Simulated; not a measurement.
# P₂HF (singlet): correlated methods under varied settings at a displaced geometry (v1)

Aim: run P₂HF (singlet) at one geometry under a spread of methods and options, and see what each costs and gives.

Method: the settings change from run to run; program: unnamed code, Gaussian basis.

16 further runs of the same task are left out: 6 for a known fault of the program, 2 that didn't finish, 8 set aside as unsound or not needed.

### 1 The geometry

The geometry is a PBE0/def2-TZVP stationary point (not a proven minimum) with its atoms shifted at random (size 0.040 Å).

4 atoms, charge 0, spin multiplicity 1.

Atoms are counted from 1 here; the program's logs count them from 0.

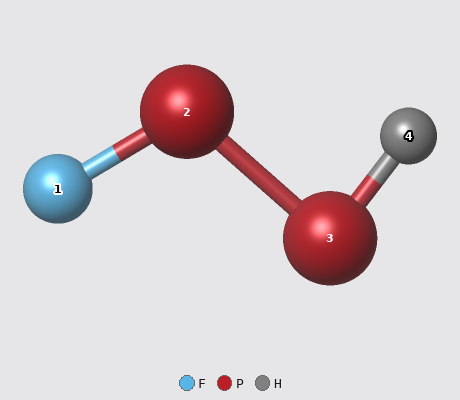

The structure; fluorine blue, phosphorus red, hydrogen grey; atoms are numbered from 1 in the order of the file.

As a file:

```
atom     x (Å)     y (Å)     z (Å)
  F1  -0.01681  -0.59974   1.54211
  P2  -0.01765   0.58747   0.47520
  P3   0.03032  -0.25279  -1.36126
  H4  -0.07246   1.01968  -1.83863
```

### 2 BCCD on UHF/STO-3G

The input, in.yaml:

```yaml
crystal:
  periodic: [false, false, false]
  atoms:
    - {symbol: F, position_ang: [-0.016813, -0.599735, 1.542107]}
    - {symbol: P, position_ang: [-0.017647, 0.587473, 0.475204]}
    - {symbol: P, position_ang: [0.030317, -0.252795, -1.361255]}
    - {symbol: H, position_ang: [-0.072459, 1.019676, -1.838630]}
basis:
  gaussian: {orbitals: STO-3G, fitting: {mean_field: def2-universal-jkfit}, point_charges: [{charge: -1.00, position_ang: [4.083, -0.031, -0.414]}]}
magnetization: {spin_polarized: true, initial_magnetization: 0}
correlation: {method: bccd, electrons: outside_noble_gas}
output: {forces: true}
```

On the command line:

```console
dft run in.yaml --threads 1 --pin off --events-out ev --progress --plain --max-ram 2393MiB
```

The log of the run:

```text
Functional definition: HF
  name "HF"
  cite "Fock, Z. Phys. 61, 126 (1930) doi:10.1007/BF01340294"
  parent pbe
  exchange = exact_x
  correlation = 0
351 factors; integrals over basis functions are off by at most 8.1e-3 eV
mean field evaluation 1: about -21016.3935 eV, gradient 1.1e1 eV
mean field evaluation 2: about -21017.4230 eV, gradient 4.9e0 eV
mean field evaluation 4: about -21017.6227 eV, gradient 4.3e-1 eV
mean field evaluation 8: about -21017.8943 eV, gradient 1.6e0 eV
mean field evaluation 16: about -21018.0720 eV, gradient 3.0e0 eV
mean field evaluation 32: about -21017.6257 eV, gradient 1.7e-5 eV
mean field evaluation 64: about -21015.0042 eV, gradient 2.7e-1 eV
mean field evaluation 96: about -21010.4130 eV, gradient 6.6e0 eV
mean field evaluation 128: about -21015.0365 eV, gradient 1.9e-2 eV
mean field -21018.38566270 eV, -772.4114263307 hartree, gradient 2.0e-6 eV, S^2 0.703097; 6 other end points of the search recorded, 0 dependent functions left out
determinant -21018.38566270 eV, -772.4114263307 hartree, with singles and doubles -21021.37457323 eV, -772.5212667669 hartree
determinant -21015.03664914 eV, -772.2883523523 hartree, with singles and doubles -21017.75972982 eV, -772.3884237218 hartree
11 core orbitals not correlated: weight in the atoms' cores, before any rotation towards them, 1.000 or more for the frozen orbitals, at most 0.000 for the correlated occupied ones
reference -21018.38566270 eV, -772.4114263307 hartree; 9, 9 occupied and 4, 4 virtual orbitals, 351 factors
second order -1.80508768 eV of doubles, -0.00000000 eV of singles
cycle   1  -3.23315617 eV  change   -2.4e-1 eV  update   1.0e-1
cycle   2  -3.13286228 eV  change    1.0e-1 eV  update   4.5e-2
cycle   3  -3.07463586 eV  change    5.8e-2 eV  update   2.7e-2
cycle   4  -3.05231229 eV  change    2.2e-2 eV  update   1.7e-2
cycle   5  -3.03891158 eV  change    1.3e-2 eV  update   1.1e-2
cycle   6  -3.03993718 eV  change   -1.0e-3 eV  update   7.8e-3
cycle   7  -3.04700191 eV  change   -7.1e-3 eV  update   4.9e-3
cycle   8  -3.05099839 eV  change   -4.0e-3 eV  update   2.1e-3
cycle   9  -3.05141308 eV  change   -4.1e-4 eV  update   7.8e-4
cycle  10  -3.05185633 eV  change   -4.4e-4 eV  update   3.5e-4
cycle  11  -3.05216185 eV  change   -3.1e-4 eV  update   1.6e-4
cycle  12  -3.05226717 eV  change   -1.1e-4 eV  update   5.7e-5
cycle  13  -3.05229226 eV  change   -2.5e-5 eV  update   2.2e-5
cycle  14  -3.05227914 eV  change    1.3e-5 eV  update   9.1e-6
cycle  15  -3.05227760 eV  change    1.5e-6 eV  update   3.8e-6
cycle  16  -3.05228007 eV  change   -2.5e-6 eV  update   2.0e-6
the calculation of the forces begins
Total energy: -21021.43794277 eV, -772.5235955545 hartree
Atom 0 at    -0.016813    -0.599735     1.542107 Å, force     0.046218    -2.677347     1.703280 eV/Å
Atom 1 at    -0.017647     0.587473     0.475204 Å, force     0.017523     3.256779    -0.810823 eV/Å
Atom 2 at     0.030317    -0.252795    -1.361255 Å, force     0.104172    -2.093493     0.054336 eV/Å
Atom 3 at    -0.072459     1.019676    -1.838630 Å, force    -0.044566     1.489936    -0.950374 eV/Å
Dipole moment:     0.078995     0.093515    -0.076840 e Å
```

Run time: 4.4 s. Hardware: 1 thread of Intel Xeon at 2.50GHz, shared host.

From the report: ⟨S²⟩ of the determinant 0.703 (pure singlet: 0.00); correlation -3.0523 eV; largest double amplitude 0.28. The determinant is far from a pure spin state, so its energy mixes those of several spin states (harmless only where they are near-degenerate, as at dissociation).

### 3 CCSD on RHF/cc-pVDZ

The input, in.yaml:

```yaml
crystal:
  periodic: [false, false, false]
  atoms:
    - {symbol: F, position_ang: [-0.016813, -0.599735, 1.542107]}
    - {symbol: P, position_ang: [-0.017647, 0.587473, 0.475204]}
    - {symbol: P, position_ang: [0.030317, -0.252795, -1.361255]}
    - {symbol: H, position_ang: [-0.072459, 1.019676, -1.838630]}
basis:
  gaussian: {orbitals: cc-pVDZ}
magnetization: {spin_polarized: false}
correlation: {method: ccsd, electrons: outside_noble_gas}
output: {forces: true}
```

Launched as before.

The log of the run:

```text
Functional definition: HF
  name "HF"
  cite "Fock, Z. Phys. 61, 126 (1930) doi:10.1007/BF01340294"
  parent pbe
  exchange = exact_x
  correlation = 0
558 factors; integrals over basis functions are off by at most 9.3e-4 eV
mean field evaluation 1: about -21264.0068 eV, gradient 2.3e1 eV
mean field evaluation 2: about -21264.0471 eV, gradient 2.3e1 eV
mean field evaluation 4: about -21265.3133 eV, gradient 2.2e0 eV
mean field evaluation 8: about -21265.3452 eV, gradient 2.0e-1 eV
mean field evaluation 16: about -21264.0068 eV, gradient 2.3e1 eV
mean field evaluation 32: about -21245.3049 eV, gradient 3.0e1 eV
mean field -21265.34556560 eV, -781.4870353670 hartree, gradient 1.4e-6 eV, S^2 0.000000; 1 other end points of the search recorded, 0 dependent functions left out; unrestricted orbitals would lower it
11 core orbitals not correlated: weight in the atoms' cores, before any rotation towards them, 1.000 or more for the frozen orbitals, at most 0.000 for the correlated occupied ones
reference -21265.34556560 eV, -781.4870353670 hartree; 9, 9 occupied and 35, 35 virtual orbitals, 558 factors
second order -11.29889664 eV of doubles, -0.00000000 eV of singles
cycle   1  -11.63264713 eV  change   -3.3e-1 eV  update   1.0e-1
cycle   2  -11.98250237 eV  change   -3.5e-1 eV  update   3.5e-2
cycle   3  -12.08155033 eV  change   -9.9e-2 eV  update   1.9e-2
cycle   4  -12.08005354 eV  change    1.5e-3 eV  update   4.9e-3
cycle   5  -12.07808538 eV  change    2.0e-3 eV  update   2.1e-3
cycle   6  -12.07832220 eV  change   -2.4e-4 eV  update   5.9e-4
cycle   7  -12.07818814 eV  change    1.3e-4 eV  update   2.1e-4
cycle   8  -12.07814987 eV  change    3.8e-5 eV  update   8.3e-5
cycle   9  -12.07816801 eV  change   -1.8e-5 eV  update   3.7e-5
cycle  10  -12.07816497 eV  change    3.0e-6 eV  update   1.3e-5
cycle  11  -12.07816207 eV  change    2.9e-6 eV  update   6.1e-6
cycle  12  -12.07816430 eV  change   -2.2e-6 eV  update   3.0e-6
the calculation of the forces begins
Total energy: -21277.42372990 eV, -781.9308997180 hartree
Atom 0 at    -0.016813    -0.599735     1.542107 Å, force     0.102492    -1.564510     1.074315 eV/Å
Atom 1 at    -0.017647     0.587473     0.475204 Å, force    -0.148307     2.026191    -0.586717 eV/Å
Atom 2 at     0.030317    -0.252795    -1.361255 Å, force     0.073393    -2.133421     0.104667 eV/Å
Atom 3 at    -0.072459     1.019676    -1.838630 Å, force    -0.027578     1.671740    -0.592266 eV/Å
Dipole moment:     0.000587     0.228387    -0.177525 e Å
```

Wall time 6.5 s (1 thread of Intel Xeon at 2.50GHz, shared host).

From the report: correlation -12.0782 eV; T1 0.016; largest double amplitude 0.15.

### 4 CISD/6-31G

in.yaml: that of step 3 with these lines changed.

```diff
@@ -8,5 +8,4 @@
 basis:
-  gaussian: {orbitals: cc-pVDZ}
-magnetization: {spin_polarized: false}
-correlation: {method: ccsd, electrons: outside_noble_gas}
+  gaussian: {orbitals: 6-31G}
+correlation: {active_space: {ras: {orbitals: [9, 0, 17], electrons: 18, max_holes: 2, max_particles: 2}, fixed_orbitals: true}}
 output: {forces: true}
```

Same command.

The log of the run:

```text
Functional definition: HF
  name "HF"
  cite "Fock, Z. Phys. 61, 126 (1930) doi:10.1007/BF01340294"
  parent pbe
  exchange = exact_x
  correlation = 0
387 factors; integrals over basis functions are off by at most 2.2e-4 eV
mean field evaluation 1: about -21259.3641 eV, gradient 2.2e1 eV
mean field evaluation 2: about -21259.3717 eV, gradient 2.2e1 eV
mean field evaluation 4: about -21260.6873 eV, gradient 1.6e0 eV
mean field evaluation 8: about -21260.7065 eV, gradient 1.1e-1 eV
mean field -21260.70660121 eV, -781.3165565701 hartree, gradient 1.1e-6 eV, S^2 0.000000; 0 other end points of the search recorded, 0 dependent functions left out
reference -21260.70660121 eV, -781.3165565701 hartree; 20, 20 occupied and 17, 17 virtual orbitals, 387 factors
state -21267.11670510 eV, -781.5521235429 hartree
the calculation of the forces begins
mean field evaluation 16: about -21260.7066 eV, gradient 1.1e-6 eV
Total energy: -21267.11670510 eV, -781.5521235429 hartree
Atom 0 at    -0.016813    -0.599735     1.542107 Å, force     0.110838    -3.661208     2.944030 eV/Å
Atom 1 at    -0.017647     0.587473     0.475204 Å, force    -0.189638     4.768647    -0.481102 eV/Å
Atom 2 at     0.030317    -0.252795    -1.361255 Å, force     0.120275    -2.998981    -1.402232 eV/Å
Atom 3 at    -0.072459     1.019676    -1.838630 Å, force    -0.041474     1.891542    -1.060697 eV/Å
Dipole moment:     0.000914     0.349106    -0.273297 e Å
```

Run time: 4.5 s. Hardware: 1 thread of Intel Xeon at 2.50GHz, shared host.

From the report: 33,508 determinants.

### 5 MP2 on UHF/cc-pVDZ

in.yaml: that of step 4 with these lines changed.

```diff
@@ -8,4 +8,4 @@
 basis:
-  gaussian: {orbitals: 6-31G}
-correlation: {active_space: {ras: {orbitals: [9, 0, 17], electrons: 18, max_holes: 2, max_particles: 2}, fixed_orbitals: true}}
-output: {forces: true}
+  gaussian: {orbitals: cc-pVDZ}
+magnetization: {spin_polarized: true, initial_magnetization: 0}
+correlation: {method: mp2, electrons: valence}
```

Same command.

The log of the run:

```text
Functional definition: HF
  name "HF"
  cite "Fock, Z. Phys. 61, 126 (1930) doi:10.1007/BF01340294"
  parent pbe
  exchange = exact_x
  correlation = 0
558 factors; integrals over basis functions are off by at most 9.3e-4 eV
mean field evaluation 1: about -21264.0068 eV, gradient 1.6e1 eV
mean field evaluation 2: about -21264.0471 eV, gradient 1.6e1 eV
mean field evaluation 4: about -21265.3133 eV, gradient 1.5e0 eV
mean field evaluation 8: about -21265.3452 eV, gradient 1.4e-1 eV
mean field evaluation 16: about -21265.4266 eV, gradient 6.2e-1 eV
mean field evaluation 32: about -21264.1778 eV, gradient 5.1e0 eV
mean field -21265.48515731 eV, -781.4921652675 hartree, gradient 1.2e-6 eV, S^2 0.423079; 3 other end points of the search recorded, 0 dependent functions left out
11 core orbitals not correlated: weight in the atoms' cores, before any rotation towards them, 1.000 or more for the frozen orbitals, at most 0.000 for the correlated occupied ones
reference -21265.48515731 eV, -781.4921652675 hartree; 9, 9 occupied and 35, 35 virtual orbitals, 558 factors
second order -10.72013531 eV of doubles, -0.00000000 eV of singles
Total energy: -21276.20529262 eV, -781.8861229738 hartree
```

Wall time 4 s (1 thread of Intel Xeon at 2.50GHz, shared host).

From the report: ⟨S²⟩ of the determinant 0.423 (pure singlet: 0.00).

### 6 MRCISD+Q(relaxed)(4,2)/STO-3G

in.yaml: that of step 5 with these lines changed.

```diff
@@ -8,4 +8,3 @@
 basis:
-  gaussian: {orbitals: cc-pVDZ}
-magnetization: {spin_polarized: true, initial_magnetization: 0}
-correlation: {method: mp2, electrons: valence}
+  gaussian: {orbitals: STO-3G}
+correlation: {method: fic_mrcisd_q_relaxed, electrons: outside_noble_gas, active_space: {window: {electrons: 4, orbitals: 2}}}
```

Launched as before.

The log of the run:

```text
Functional definition: HF
  name "HF"
  cite "Fock, Z. Phys. 61, 126 (1930) doi:10.1007/BF01340294"
  parent pbe
  exchange = exact_x
  correlation = 0
276 factors; integrals over basis functions are off by at most 1.8e-5 eV
mean field evaluation 1: about -21016.0948 eV, gradient 1.6e1 eV
mean field evaluation 2: about -21016.1541 eV, gradient 1.6e1 eV
mean field evaluation 4: about -21017.4049 eV, gradient 1.9e0 eV
mean field evaluation 8: about -21017.4260 eV, gradient 1.3e-2 eV
mean field -21017.42595338 eV, -772.3761576638 hartree, gradient 2.4e-6 eV, S^2 0.000000; 0 other end points of the search recorded, 0 dependent functions left out; unrestricted orbitals would lower it
reference -21017.42595338 eV, -772.3761576638 hartree; 20, 20 occupied and 4, 4 virtual orbitals, 276 factors
state -21017.42595338 eV, -772.3761576638 hartree
contracted CI cycle   1: correlation 0.00000000 eV, 0.0000000000 hartree, residual 1.14e1 eV
contracted CI cycle   2: correlation -3.27442304 eV, -0.1203328273 hartree, residual 2.73e0 eV
contracted CI cycle   3: correlation -3.50302541 eV, -0.1287338095 hartree, residual 1.32e0 eV
contracted CI cycle   4: correlation -3.55891467 eV, -0.1307877017 hartree, residual 6.32e-1 eV
contracted CI cycle   5: correlation -3.57350662 eV, -0.1313239462 hartree, residual 2.51e-1 eV
contracted CI cycle   6: correlation -3.57522953 eV, -0.1313872617 hartree, residual 8.55e-2 eV
contracted CI cycle   7: correlation -3.57544427 eV, -0.1313951534 hartree, residual 2.97e-2 eV
contracted CI cycle   8: correlation -3.57546849 eV, -0.1313960434 hartree, residual 1.08e-2 eV
contracted CI cycle   9: correlation -3.57547124 eV, -0.1313961445 hartree, residual 4.16e-3 eV
contracted CI cycle  10: correlation -3.57547169 eV, -0.1313961611 hartree, residual 1.67e-3 eV
state -21017.42595338 eV, -772.3761576638 hartree; corrected -21021.47287040 eV, -772.5248791212 hartree
WARN: 2 active orbitals are nearly empty or full. The corrections depend on them more than the energy does, and are more stable in an active space without them
Total energy: -21021.47287040 eV, -772.5248791212 hartree
```

It took 1.4 s on 1 thread of Intel Xeon at 2.50GHz, shared host.

From the report: 1 determinant; active occupations 2.00, 2.00. The report marks this result as in doubt.

[end of part 1 of 2]
